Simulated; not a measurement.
# Which axis? Three views of CaAl₂Si₂O₈

CaAl₂Si₂O₈ (space group P3̄c1, No. 165), with a = 5.111 Å and c = 14.740 Å. The picture shows the structure after relaxing cell and atoms with PBEsol.

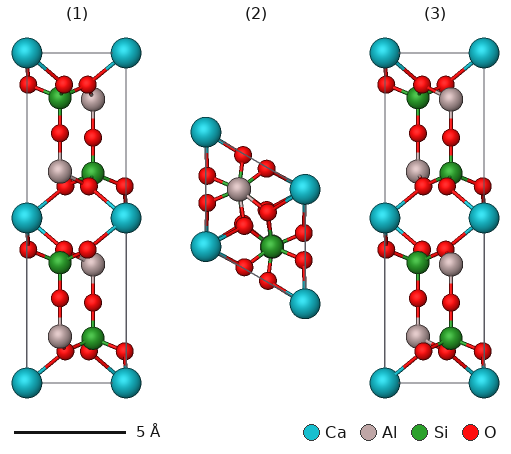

## Read from the plot

1. Which panel looks down c?

## Answers

1. Panel (2). Down c the outline of a hexagonal cell is a rhombus with angles of 60° and 120°, 5.11 Å on a side. The other two show rectangles of 4.43 by 14.74 Å, since a and b make an angle of 120° and so one of them is seen foreshortened.

Atoms that lie behind one another merge in such a view: the 36 balls drawn show at 30 places down a, 30 places down b and 18 places down c.

The run says nothing on whether this crystal structure is the stable one.

Measured cost: 3.1 min on 1 thread of Arm Neoverse V2, shared host (cell relaxation, PBEsol, CaAl2Si2O8, 26 atoms, k-mesh 6×6×2, cutoff 420 eV).
